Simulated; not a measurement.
# SiHCl (triplet): PBE, r2SCAN, PBE0, B3LYP, wB97M-V, B2PLYP over vertical spin and charge gaps, cc-pVDZ

How well do these functionals follow the top wave-function level for SiHCl (triplet) over vertical spin and charge gaps?

The runs use an electronic-structure code, Gaussian basis; cc-pVDZ, all electrons in the functionals, frozen cores in the correlation of double hybrids and RPA.

Plan: PBE, r2SCAN, PBE0, B3LYP, wB97M-V, B2PLYP, at charge 0, triplet; charge 0, singlet; charge 0, quintet; charge 1, doublet; charge 1, quartet.

8 further runs of the same task are left out: 2 for a known fault of the program, 6 set aside as unsound or not needed.

### 1 The system

The geometry is a PBE0/def2-TZVP stationary point (not a proven minimum).

3 atoms, charge 0, spin multiplicity 3.

Atoms are counted from 1 here; the program's logs count them from 0.

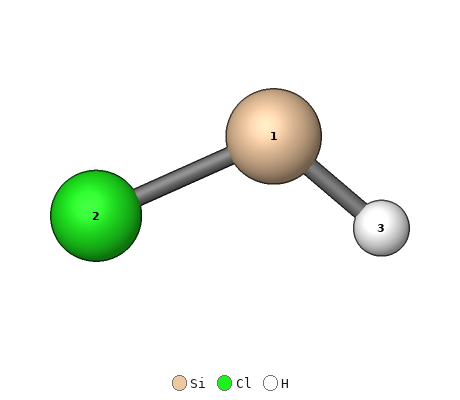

The geometry (silicon light orange, chlorine green, hydrogen white); atoms are numbered from 1 in the order of the file.

No dispersion term is added; wB97M-V holds VV10 nonlocal correlation. B3LYP takes the VWN-RPA correlation.

The geometry shown and the zero of energy belong to the point charge 0, triplet. The yardstick, UCCSDTQ, and other wave-function levels (R restricted, U unrestricted, valence and pair active spaces) come from earlier runs.

### 2 PBE, charge 0, triplet

File in.yaml:

```yaml
crystal:
  periodic: [false, false, false]
  atoms:
    - {symbol: Si, position_ang: [0.000000, -0.097122, 1.110575]}
    - {symbol: Cl, position_ang: [0.000000, 0.042769, -0.932187]}
    - {symbol: H, position_ang: [0.000000, 1.201899, 1.843159]}
basis:
  gaussian: {orbitals: cc-pVDZ}
magnetization: {spin_polarized: true, initial_magnetization: 2}
hamiltonian: {xc: {name: PBE}}
output: {orbitals: {seedname: orbitals}}
```

The run is started by

```sh
$ dft run in.yaml --threads 1 --pin off --events-out ev --progress --plain --max-ram 4096MiB --backend cpu
```

What it wrote, shortened:

```text
Functional definition: PBE
  name "PBE"
  cite "Perdew, Burke & Ernzerhof, Phys. Rev. Lett. 77, 3865 (1996) doi:10.1103/PhysRevLett.77.3865"
  parent pbe
[...]
422 factors; integrals over basis functions are off by at most 1.1e-3 eV
[...]
mean field -20405.63306766 eV, -749.8931838018 hartree, gradient 2.7e-5 eV, S^2 2.002035; 0 other end points of the search recorded, 0 dependent functions left out
reference -20405.63309576 eV, -749.8931848342 hartree; 17, 15 occupied and 24, 26 virtual orbitals, 422 factors
Total energy: -20405.63309576 eV, -749.8931848342 hartree
```

It took 0.66 s on 1 thread of AMD EPYC 7R13, shared host.

From the report: ⟨S²⟩ of the determinant 2.002 (pure triplet: 2.00).

### 3 PBE, charge 0, singlet

in.yaml, as its differences from that of step 2:

```diff
@@ -8,3 +8,3 @@
   gaussian: {orbitals: cc-pVDZ}
-magnetization: {spin_polarized: true, initial_magnetization: 2}
+magnetization: {spin_polarized: true, initial_magnetization: 0}
 hamiltonian: {xc: {name: PBE}}
```

Same command.

What it wrote, shortened:

```text
Functional definition: PBE
  name "PBE"
  cite "Perdew, Burke & Ernzerhof, Phys. Rev. Lett. 77, 3865 (1996) doi:10.1103/PhysRevLett.77.3865"
  parent pbe
[...]
422 factors; integrals over basis functions are off by at most 1.1e-3 eV
[...]
mean field -20406.59075000 eV, -749.9283779785 hartree, gradient 5.0e-6 eV, S^2 0.000000; 1 other end points of the search recorded, 0 dependent functions left out
reference -20406.59077597 eV, -749.9283789330 hartree; 16, 16 occupied and 25, 25 virtual orbitals, 422 factors
Total energy: -20406.59077597 eV, -749.9283789330 hartree
```

Wall time 0.91 s (1 thread of AMD EPYC 7R13, shared host).

From the report: ⟨S²⟩ of the determinant 0.000 (pure singlet: 0.00).

From charge 0, triplet: -22.1 kcal/mol.

### 4 PBE, charge 0, quintet

in.yaml, as its differences from that of step 3:

```diff
@@ -8,3 +8,3 @@
   gaussian: {orbitals: cc-pVDZ}
-magnetization: {spin_polarized: true, initial_magnetization: 0}
+magnetization: {spin_polarized: true, initial_magnetization: 4}
 hamiltonian: {xc: {name: PBE}}
```

Same command.

What it wrote, shortened:

```text
Functional definition: PBE
  name "PBE"
  cite "Perdew, Burke & Ernzerhof, Phys. Rev. Lett. 77, 3865 (1996) doi:10.1103/PhysRevLett.77.3865"
  parent pbe
[...]
422 factors; integrals over basis functions are off by at most 1.1e-3 eV
[...]
mean field -20398.14989849 eV, -749.6181824069 hartree, gradient 3.7e-6 eV, S^2 6.001586; 8 other end points of the search recorded, 0 dependent functions left out
reference -20398.14992614 eV, -749.6181834230 hartree; 18, 14 occupied and 23, 27 virtual orbitals, 422 factors
Total energy: -20398.14992614 eV, -749.6181834230 hartree
```

Wall time 2.2 s (1 thread of AMD EPYC 7R13, shared host).

From the report: ⟨S²⟩ of the determinant 6.002 (pure quintet: 6.00).

From charge 0, triplet: +172.6 kcal/mol.

### 5 PBE, charge 1, doublet

in.yaml, as its differences from that of step 4:

```diff
@@ -8,3 +8,4 @@
   gaussian: {orbitals: cc-pVDZ}
-magnetization: {spin_polarized: true, initial_magnetization: 4}
+total_charge: 1
+magnetization: {spin_polarized: true, initial_magnetization: 1}
 hamiltonian: {xc: {name: PBE}}
```

Launched as before.

What it wrote, shortened:

```text
Functional definition: PBE
  name "PBE"
  cite "Perdew, Burke & Ernzerhof, Phys. Rev. Lett. 77, 3865 (1996) doi:10.1103/PhysRevLett.77.3865"
  parent pbe
[...]
422 factors; integrals over basis functions are off by at most 1.1e-3 eV
[...]
mean field -20397.93658182 eV, -749.6103431639 hartree, gradient 3.8e-5 eV, S^2 0.753534; 0 other end points of the search recorded, 0 dependent functions left out
reference -20397.93660737 eV, -749.6103441029 hartree; 16, 15 occupied and 25, 26 virtual orbitals, 422 factors
Total energy: -20397.93660737 eV, -749.6103441029 hartree
```

Run time: 0.73 s. Hardware: 1 thread of AMD EPYC 7R13, shared host.

From the report: ⟨S²⟩ of the determinant 0.754 (pure doublet: 0.75).

From charge 0, triplet: +177.5 kcal/mol.

### 6 PBE, charge 1, quartet

in.yaml, as its differences from that of step 5:

```diff
@@ -9,3 +9,3 @@
 total_charge: 1
-magnetization: {spin_polarized: true, initial_magnetization: 1}
+magnetization: {spin_polarized: true, initial_magnetization: 3}
 hamiltonian: {xc: {name: PBE}}
```

Same command.

What it wrote, shortened:

```text
Functional definition: PBE
  name "PBE"
  cite "Perdew, Burke & Ernzerhof, Phys. Rev. Lett. 77, 3865 (1996) doi:10.1103/PhysRevLett.77.3865"
  parent pbe
[...]
422 factors; integrals over basis functions are off by at most 1.1e-3 eV
[...]
mean field -20393.33424597 eV, -749.4412104408 hartree, gradient 2.3e-6 eV, S^2 3.752595; 7 other end points of the search recorded, 0 dependent functions left out
reference -20393.33427439 eV, -749.4412114852 hartree; 17, 14 occupied and 24, 27 virtual orbitals, 422 factors
Total energy: -20393.33427439 eV, -749.4412114852 hartree
```

Wall time 1.9 s (1 thread of AMD EPYC 7R13, shared host).

From the report: ⟨S²⟩ of the determinant 3.753 (pure quartet: 3.75).

From charge 0, triplet: +283.6 kcal/mol.

### 7 r2SCAN, charge 0, triplet

in.yaml, as its differences from that of step 6:

```diff
@@ -8,5 +8,3 @@
   gaussian: {orbitals: cc-pVDZ}
-total_charge: 1
-magnetization: {spin_polarized: true, initial_magnetization: 3}
-hamiltonian: {xc: {name: PBE}}
-output: {orbitals: {seedname: orbitals}}
+magnetization: {spin_polarized: true, initial_magnetization: 2}
+hamiltonian: {xc: {name: r2SCAN}}
```

Launched as before.

What it wrote, shortened:

```text
Functional definition: r2SCAN
  name "r2SCAN"
  cite "Furness, Kaplan, Ning, Perdew & Sun, J. Phys. Chem. Lett. 11, 8208 (2020) doi:10.1021/acs.jpclett.0c02405"
  cite "Furness, Kaplan, Ning, Perdew & Sun, J. Phys. Chem. Lett. 11, 9248 (2020) doi:10.1021/acs.jpclett.0c03077"
  parent r2scan
[...]
422 factors; integrals over basis functions are off by at most 1.1e-3 eV
[...]
mean field -20413.41109730 eV, -750.1790211186 hartree, gradient 6.5e-5 eV, S^2 2.003834; 0 other end points of the search recorded, 0 dependent functions left out
reference -20413.41110537 eV, -750.1790214153 hartree; 17, 15 occupied and 24, 26 virtual orbitals, 422 factors
Total energy: -20413.41110537 eV, -750.1790214153 hartree
```

It took 1.4 s on 1 thread of AMD EPYC 7R13, shared host.

From the report: ⟨S²⟩ of the determinant 2.004 (pure triplet: 2.00).

### 8 r2SCAN, charge 0, singlet

in.yaml, as its differences from that of step 7:

```diff
@@ -8,3 +8,3 @@
   gaussian: {orbitals: cc-pVDZ}
-magnetization: {spin_polarized: true, initial_magnetization: 2}
+magnetization: {spin_polarized: true, initial_magnetization: 0}
 hamiltonian: {xc: {name: r2SCAN}}
```

Same command.

What it wrote, shortened:

```text
Functional definition: r2SCAN
  name "r2SCAN"
  cite "Furness, Kaplan, Ning, Perdew & Sun, J. Phys. Chem. Lett. 11, 8208 (2020) doi:10.1021/acs.jpclett.0c02405"
  cite "Furness, Kaplan, Ning, Perdew & Sun, J. Phys. Chem. Lett. 11, 9248 (2020) doi:10.1021/acs.jpclett.0c03077"
  parent r2scan
[...]
422 factors; integrals over basis functions are off by at most 1.1e-3 eV
[...]
mean field -20414.15407011 eV, -750.2063248659 hartree, gradient 2.4e-5 eV, S^2 0.241795; 4 other end points of the search recorded, 0 dependent functions left out
reference -20414.15407787 eV, -750.2063251510 hartree; 16, 16 occupied and 25, 25 virtual orbitals, 422 factors
Total energy: -20414.15407787 eV, -750.2063251510 hartree
```

Wall time 3.4 s (1 thread of AMD EPYC 7R13, shared host).

From the report: ⟨S²⟩ of the determinant 0.242 (pure singlet: 0.00).

From charge 0, triplet: -17.1 kcal/mol.

### 9 r2SCAN, charge 0, quintet

in.yaml, as its differences from that of step 8:

```diff
@@ -8,3 +8,4 @@
   gaussian: {orbitals: cc-pVDZ}
-magnetization: {spin_polarized: true, initial_magnetization: 0}
+magnetization: {spin_polarized: true, initial_magnetization: 4}
 hamiltonian: {xc: {name: r2SCAN}}
+output: {forces: true}
```

Launched as before.

What it wrote:

```text
Functional definition: r2SCAN
  name "r2SCAN"
  cite "Furness, Kaplan, Ning, Perdew & Sun, J. Phys. Chem. Lett. 11, 8208 (2020) doi:10.1021/acs.jpclett.0c02405"
  cite "Furness, Kaplan, Ning, Perdew & Sun, J. Phys. Chem. Lett. 11, 9248 (2020) doi:10.1021/acs.jpclett.0c03077"
  parent r2scan
  parameter k0 = 0.174
  parameter k1 = 0.065
  parameter a1 = 4.9479
  exchange = r2scan_x(k0 = k0, k1 = k1, a1 = a1)
  correlation = r2scan_c
422 factors; integrals over basis functions are off by at most 1.1e-3 eV
mean field evaluation 1: about -20403.8248 eV, gradient 1.3e1 eV
mean field evaluation 2: about -20396.2930 eV, gradient 3.2e1 eV
mean field evaluation 4: about -20405.7128 eV, gradient 2.9e0 eV
mean field evaluation 8: about -20405.7913 eV, gradient 2.9e-1 eV
mean field evaluation 16: about -20405.7921 eV, gradient 5.7e-4 eV
mean field evaluation 32: about -20405.7766 eV, gradient 1.3e0 eV
mean field evaluation 64: about -20405.7921 eV, gradient 2.3e-6 eV
mean field -20405.79210458 eV, -749.8990283006 hartree, gradient 2.3e-6 eV, S^2 6.003622; 7 other end points of the search recorded, 0 dependent functions left out
the calculation of the forces begins
reference -20405.79211327 eV, -749.8990286201 hartree; 18, 14 occupied and 23, 27 virtual orbitals, 422 factors
Total energy: -20405.79211327 eV, -749.8990286201 hartree
Atom 0 at     0.000000    -0.097122     1.110575 Å, force     0.000000    -0.963839     6.359020 eV/Å
Atom 1 at     0.000000     0.042769    -0.932187 Å, force    -0.000000     0.080736    -7.542315 eV/Å
Atom 2 at     0.000000     1.201899     1.843159 Å, force     0.000000     0.883103     1.183295 eV/Å
Dipole moment:    -0.000000    -0.017810    -0.383771 e Å
```

It took 4.9 s on 1 thread of AMD EPYC 7R13, shared host.

From the report: ⟨S²⟩ of the determinant 6.004 (pure quintet: 6.00).

From charge 0, triplet: +175.7 kcal/mol.

### 10 r2SCAN, charge 1, doublet

in.yaml, as its differences from that of step 9:

```diff
@@ -8,3 +8,4 @@
   gaussian: {orbitals: cc-pVDZ}
-magnetization: {spin_polarized: true, initial_magnetization: 4}
+total_charge: 1
+magnetization: {spin_polarized: true, initial_magnetization: 1}
 hamiltonian: {xc: {name: r2SCAN}}
```

Launched as before.

What it wrote:

```text
Functional definition: r2SCAN
  name "r2SCAN"
  cite "Furness, Kaplan, Ning, Perdew & Sun, J. Phys. Chem. Lett. 11, 8208 (2020) doi:10.1021/acs.jpclett.0c02405"
  cite "Furness, Kaplan, Ning, Perdew & Sun, J. Phys. Chem. Lett. 11, 9248 (2020) doi:10.1021/acs.jpclett.0c03077"
  parent r2scan
  parameter k0 = 0.174
  parameter k1 = 0.065
  parameter a1 = 4.9479
  exchange = r2scan_x(k0 = k0, k1 = k1, a1 = a1)
  correlation = r2scan_c
422 factors; integrals over basis functions are off by at most 1.1e-3 eV
mean field evaluation 1: about -20401.6911 eV, gradient 2.4e1 eV
mean field evaluation 2: about -20358.4630 eV, gradient 7.7e1 eV
mean field evaluation 4: about -20405.4030 eV, gradient 3.4e0 eV
mean field evaluation 8: about -20405.4760 eV, gradient 5.6e-2 eV
mean field evaluation 16: about -20405.4760 eV, gradient 5.0e-5 eV
mean field -20405.47603654 eV, -749.8874130145 hartree, gradient 5.0e-5 eV, S^2 0.756308; 0 other end points of the search recorded, 0 dependent functions left out
the calculation of the forces begins
reference -20405.47604482 eV, -749.8874133187 hartree; 16, 15 occupied and 25, 26 virtual orbitals, 422 factors
Total energy: -20405.47604482 eV, -749.8874133187 hartree
Atom 0 at     0.000000    -0.097122     1.110575 Å, force    -0.000000    -0.324347    -1.483869 eV/Å
Atom 1 at     0.000000     0.042769    -0.932187 Å, force    -0.000000    -0.075366     1.277512 eV/Å
Atom 2 at     0.000000     1.201899     1.843159 Å, force     0.000000     0.399713     0.206357 eV/Å
Dipole moment:    -0.000000     0.009297     0.884484 e Å
```

Run time: 1.9 s. Hardware: 1 thread of AMD EPYC 7R13, shared host.

From the report: ⟨S²⟩ of the determinant 0.756 (pure doublet: 0.75).

From charge 0, triplet: +183.0 kcal/mol.

### 11 r2SCAN, charge 1, quartet

in.yaml, as its differences from that of step 10:

```diff
@@ -9,3 +9,3 @@
 total_charge: 1
-magnetization: {spin_polarized: true, initial_magnetization: 1}
+magnetization: {spin_polarized: true, initial_magnetization: 3}
 hamiltonian: {xc: {name: r2SCAN}}
```

Launched as before.

What it wrote:

```text
Functional definition: r2SCAN
  name "r2SCAN"
  cite "Furness, Kaplan, Ning, Perdew & Sun, J. Phys. Chem. Lett. 11, 8208 (2020) doi:10.1021/acs.jpclett.0c02405"
  cite "Furness, Kaplan, Ning, Perdew & Sun, J. Phys. Chem. Lett. 11, 9248 (2020) doi:10.1021/acs.jpclett.0c03077"
  parent r2scan
  parameter k0 = 0.174
  parameter k1 = 0.065
  parameter a1 = 4.9479
  exchange = r2scan_x(k0 = k0, k1 = k1, a1 = a1)
  correlation = r2scan_c
422 factors; integrals over basis functions are off by at most 1.1e-3 eV
mean field evaluation 1: about -20399.9575 eV, gradient 1.2e1 eV
mean field evaluation 2: about -20399.7586 eV, gradient 1.3e1 eV
mean field evaluation 4: about -20400.9759 eV, gradient 1.5e0 eV
mean field evaluation 8: about -20400.9941 eV, gradient 1.2e-1 eV
mean field evaluation 16: about -20400.9943 eV, gradient 4.2e-5 eV
mean field evaluation 32: about -20400.9943 eV, gradient 1.2e-3 eV
mean field -20400.99425773 eV, -749.7227106810 hartree, gradient 1.3e-6 eV, S^2 3.755330; 7 other end points of the search recorded, 0 dependent functions left out
the calculation of the forces begins
reference -20400.99426616 eV, -749.7227109908 hartree; 17, 14 occupied and 24, 27 virtual orbitals, 422 factors
Total energy: -20400.99426616 eV, -749.7227109908 hartree
Atom 0 at     0.000000    -0.097122     1.110575 Å, force    -0.000000    -1.611651     3.154851 eV/Å
Atom 1 at     0.000000     0.042769    -0.932187 Å, force     0.000000     0.656474    -2.982361 eV/Å
Atom 2 at     0.000000     1.201899     1.843159 Å, force    -0.000000     0.955177    -0.172489 eV/Å
Dipole moment:    -0.000000     0.033033     0.206147 e Å
```

Wall time 5.5 s (1 thread of AMD EPYC 7R13, shared host).

From the report: ⟨S²⟩ of the determinant 3.755 (pure quartet: 3.75).

From charge 0, triplet: +286.3 kcal/mol.

### 12 PBE0, charge 0, triplet

in.yaml, as its differences from that of step 11:

```diff
@@ -8,5 +8,4 @@
   gaussian: {orbitals: cc-pVDZ}
-total_charge: 1
-magnetization: {spin_polarized: true, initial_magnetization: 3}
-hamiltonian: {xc: {name: r2SCAN}}
-output: {forces: true}
+magnetization: {spin_polarized: true, initial_magnetization: 2}
+hamiltonian: {xc: {name: PBE0}}
+output: {orbitals: {seedname: orbitals}}
```

The command is unchanged.

What it wrote, shortened:

```text
Functional definition: PBE0
  name "PBE0"
  cite "Adamo & Barone, J. Chem. Phys. 110, 6158 (1999) doi:10.1063/1.478522"
  cite "Perdew, Burke & Ernzerhof, Phys. Rev. Lett. 77, 3865 (1996) doi:10.1103/PhysRevLett.77.3865"
  parent pbe
[...]
422 factors; integrals over basis functions are off by at most 1.1e-3 eV
[...]
mean field -20407.46495171 eV, -749.9605042987 hartree, gradient 7.0e-5 eV, S^2 2.002592; 0 other end points of the search recorded, 0 dependent functions left out
reference -20407.46497281 eV, -749.9605050742 hartree; 17, 15 occupied and 24, 26 virtual orbitals, 422 factors
Total energy: -20407.46497281 eV, -749.9605050742 hartree
```

Wall time 0.93 s (1 thread of AMD EPYC 7R13, shared host).

From the report: ⟨S²⟩ of the determinant 2.003 (pure triplet: 2.00).

Orbitals, density, ELF and potential are computed afterwards from the orbital file.

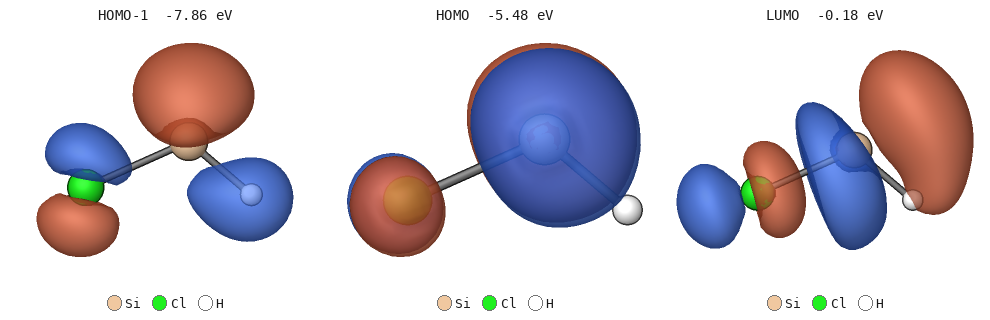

PBE0/cc-pVDZ orbitals (alpha spin) near the gap, drawn at the value that encloses 70 % of each; the two colours are the two signs.

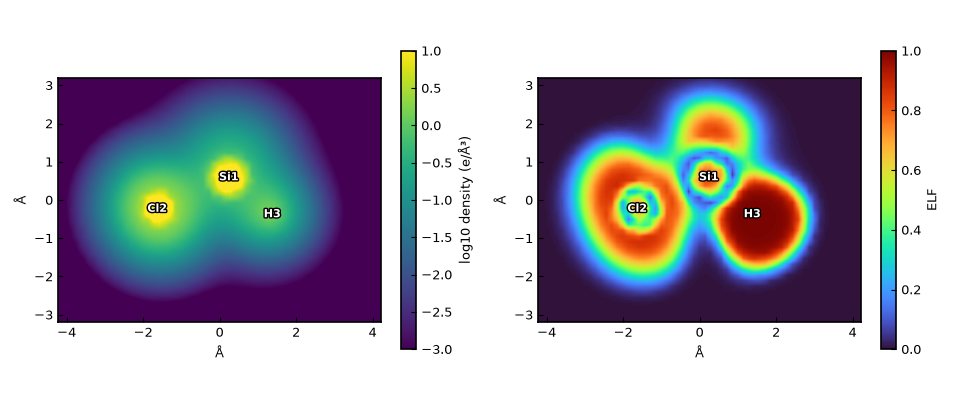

Density (left) and ELF (right) in a plane through or near 3 of the atoms.

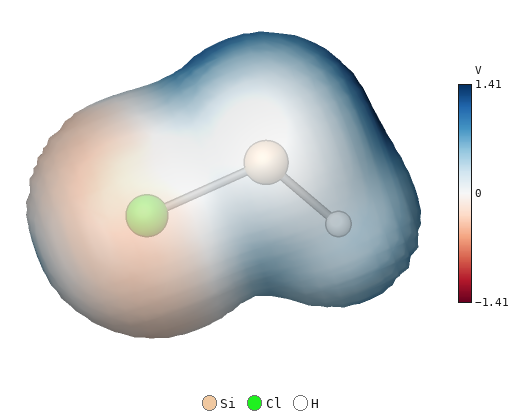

Electrostatic potential on the surface of density 0.002 e/bohr³; red is low, blue high. It runs from -0.34 V near Cl2 to 1.41 V near Si1.

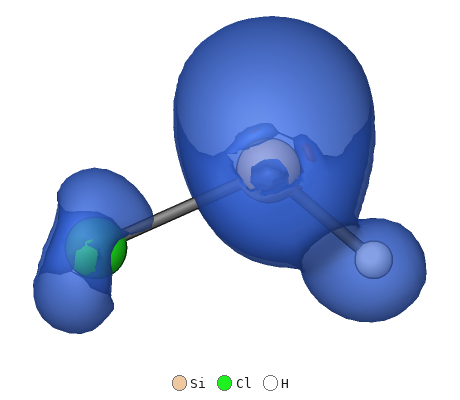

Spin density at ±0.04 e/Å³ (alpha excess blue, beta excess red).

### 13 PBE0, charge 0, singlet

in.yaml, as its differences from that of step 12:

```diff
@@ -8,3 +8,3 @@
   gaussian: {orbitals: cc-pVDZ}
-magnetization: {spin_polarized: true, initial_magnetization: 2}
+magnetization: {spin_polarized: true, initial_magnetization: 0}
 hamiltonian: {xc: {name: PBE0}}
```

The command is unchanged.

What it wrote, shortened:

```text
Functional definition: PBE0
  name "PBE0"
  cite "Adamo & Barone, J. Chem. Phys. 110, 6158 (1999) doi:10.1063/1.478522"
  cite "Perdew, Burke & Ernzerhof, Phys. Rev. Lett. 77, 3865 (1996) doi:10.1103/PhysRevLett.77.3865"
  parent pbe
[...]
422 factors; integrals over basis functions are off by at most 1.1e-3 eV
[...]
mean field -20408.36557955 eV, -749.9936017616 hartree, gradient 6.6e-6 eV, S^2 0.056322; 4 other end points of the search recorded, 0 dependent functions left out
reference -20408.36559913 eV, -749.9936024809 hartree; 16, 16 occupied and 25, 25 virtual orbitals, 422 factors
Total energy: -20408.36559913 eV, -749.9936024809 hartree
```

Wall time 2.6 s (1 thread of AMD EPYC 7R13, shared host).

From the report: ⟨S²⟩ of the determinant 0.056 (pure singlet: 0.00).

From charge 0, triplet: -20.8 kcal/mol.

### 14 PBE0, charge 0, quintet

in.yaml, as its differences from that of step 13:

```diff
@@ -8,4 +8,4 @@
   gaussian: {orbitals: cc-pVDZ}
-magnetization: {spin_polarized: true, initial_magnetization: 0}
+magnetization: {spin_polarized: true, initial_magnetization: 4}
 hamiltonian: {xc: {name: PBE0}}
-output: {orbitals: {seedname: orbitals}}
+output: {forces: true, orbitals: {seedname: orbitals}}
```

Same command.

What it wrote:

```text
Functional definition: PBE0
  name "PBE0"
  cite "Adamo & Barone, J. Chem. Phys. 110, 6158 (1999) doi:10.1063/1.478522"
  cite "Perdew, Burke & Ernzerhof, Phys. Rev. Lett. 77, 3865 (1996) doi:10.1103/PhysRevLett.77.3865"
  parent pbe
  parameter a = 0.25
  parameter kappa = 0.804
  parameter beta = 0.06672455060314922
  exchange = (1 - a)*pbe_x(kappa = kappa, mu = beta*pi^2/3) + a*exact_x
  correlation = pbe_c(beta = beta)
422 factors; integrals over basis functions are off by at most 1.1e-3 eV
mean field evaluation 1: about -20398.1313 eV, gradient 1.2e1 eV
mean field evaluation 2: about -20392.9140 eV, gradient 2.7e1 eV
mean field evaluation 4: about -20399.7010 eV, gradient 1.0e0 eV
mean field evaluation 8: about -20399.8049 eV, gradient 5.4e-2 eV
mean field evaluation 16: about -20399.8050 eV, gradient 1.2e-3 eV
mean field evaluation 32: about -20399.7881 eV, gradient 1.3e0 eV
mean field -20399.80499980 eV, -749.6790062581 hartree, gradient 2.3e-6 eV, S^2 6.002903; 3 other end points of the search recorded, 0 dependent functions left out
the calculation of the forces begins
reference -20399.80502049 eV, -749.6790070186 hartree; 18, 14 occupied and 23, 27 virtual orbitals, 422 factors
Total energy: -20399.80502049 eV, -749.6790070186 hartree
Atom 0 at     0.000000    -0.097122     1.110575 Å, force    -0.000000    -0.743779     6.744341 eV/Å
Atom 1 at     0.000000     0.042769    -0.932187 Å, force     0.000000     0.096732    -7.796758 eV/Å
Atom 2 at     0.000000     1.201899     1.843159 Å, force    -0.000000     0.647047     1.052418 eV/Å
Dipole moment:    -0.000000    -0.029663    -0.478800 e Å
```

It took 2 s on 1 thread of AMD EPYC 7R13, shared host.

From the report: ⟨S²⟩ of the determinant 6.003 (pure quintet: 6.00).

From charge 0, triplet: +176.6 kcal/mol.

(Continued in part 2 of 3.)
